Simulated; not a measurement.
**H2: geometry relaxation**

- system: H2
- method: RKS PBE0-D4/def2-TZVP

Figures and captions count atoms from 1; the log counts them from 0 in places.

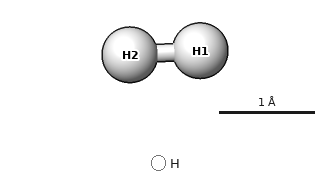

Figure 1. The input geometry (ball-and-stick view, seen at a tilt; atoms are numbered from 1 in the order of the input).

**The input**
```yaml
crystal:
  periodic: [false, false, false]
  atoms:
    - {symbol: H, position_ang: [0.059188, 0.866554, 3.442317]}
    - {symbol: H, position_ang: [0.101071, 0.131240, 3.563017]}
basis:
  gaussian: {orbitals: def2-TZVP}
hamiltonian: {xc: pbe0, dispersion: d4}
relax: {f_tol: 0.005, max_steps: 200}
```

Hardware: 4 threads of Intel Xeon, 31 GiB of memory available, shared host.

Command:
```bash
dft run in.yaml --threads 4 --pin off --events-out ev --progress --plain --max-ram 9574MiB
```

**The program's output**
```
Functional definition: PBE0
  name "PBE0"
  cite "Adamo & Barone, J. Chem. Phys. 110, 6158 (1999) doi:10.1063/1.478522"
  cite "Perdew, Burke & Ernzerhof, Phys. Rev. Lett. 77, 3865 (1996) doi:10.1103/PhysRevLett.77.3865"
  parent pbe
  parameter a = 0.25
  parameter kappa = 0.804
  parameter beta = 0.06672455060314922
  exchange = (1 - a)*pbe_x(kappa = kappa, mu = beta*pi^2/3) + a*exact_x
  correlation = pbe_c(beta = beta)
88 factors; their error is unknown
mean field evaluation 1: about -31.7043 eV, gradient 5.1e0 eV
mean field evaluation 2: about -31.7889 eV, gradient 7.4e-1 eV
mean field evaluation 4: about -31.7886 eV, gradient 6.0e-2 eV
mean field evaluation 8: about -31.7887 eV, gradient 1.7e-5 eV
mean field -31.78865186 eV, -1.1682114088 hartree, gradient 1.7e-5 eV, S^2 0.000000; 0 other end points of the search recorded, 0 dependent functions left out
the calculation of the forces begins
reference -31.78866773 eV, -1.1682119918 hartree; 1, 1 occupied and 11, 11 virtual orbitals, 88 factors
relax step   1: F+E_penalty+E_count = -31.79025847 eV  Δ(F+E_penalty+E_count) = +0.000e0 eV  max|allowed force component| = 7.606e-3 eV/Å  Δτ_max = 0.0000 Å  (15 SCF iters, accepted)
these checks for a lower state are left out or cut short: starts, cluster_reference, orbital_swaps, neighbouring_geometries, increment
88 factors; their error is unknown
mean field -31.78865276 eV, -1.1682114417 hartree, gradient 8.8e-6 eV, S^2 0.000000; 0 other end points of the search recorded, 0 dependent functions left out
the calculation of the forces begins
reference -31.78866862 eV, -1.1682120246 hartree; 1, 1 occupied and 11, 11 virtual orbitals, 88 factors
relax step   2: F+E_penalty+E_count = -31.79025930 eV  Δ(F+E_penalty+E_count) = -8.249e-7 eV  max|allowed force component| = 1.978e-4 eV/Å  Δτ_max = 0.0001 Å  (11 SCF iters, accepted)
88 factors; their error is unknown
mean field evaluation 16: about -31.7887 eV, gradient 8.9e-6 eV
mean field -31.78865276 eV, -1.1682114417 hartree, gradient 8.9e-6 eV, S^2 0.000000; 1 other end points of the search recorded, 0 dependent functions left out
the calculation of the forces begins
reference -31.78866862 eV, -1.1682120246 hartree; 1, 1 occupied and 11, 11 virtual orbitals, 88 factors
Total energy: -31.79027516 eV, -1.1682710639 hartree
Atom 0 at     0.059194     0.866451     3.442334 Å, force     0.000011    -0.000198     0.000033 eV/Å
Atom 1 at     0.101065     0.131343     3.563000 Å, force    -0.000011     0.000198    -0.000033 eV/Å
Dipole moment:    -0.000000    -0.000000     0.000000 e Å
```

**Trajectory as extended XYZ (Å, eV, eV/Å), 2 frames, from step=1 to step=2**
```
2
Properties=species:S:1:pos:R:3:forces:R:3 step=1 energy=-31.79026
H     0.0592    0.8666    3.4423    0.0004  -0.0076   0.0012
H     0.1011    0.1312    3.5630   -0.0004   0.0076  -0.0012
2
Properties=species:S:1:pos:R:3:forces:R:3 step=2 energy=-31.79026
H     0.0592    0.8665    3.4423    0.0000  -0.0002   0.0000
H     0.1011    0.1313    3.5630    0.0000   0.0002   0.0000
```

**Key numbers**

- outcome: converged
- total energy: −31.7903 eV
- mean-field energy: −31.7887 eV
- dispersion energy: −0.0016 eV
- SCF solution under orbital rotations: stable
- largest force (length of the vector) at the end: under 0.001 eV/Å
- dipole moment: 0.00 D
- peak memory: 0.53 GiB

Time and hardware: the PBE0-D4/def2-TZVP relaxation behind this (2 atoms in its input) took 0.1 s of wall time on 4 threads of Intel Xeon 6975P-C. The machine was shared with other jobs. The program was a development build.
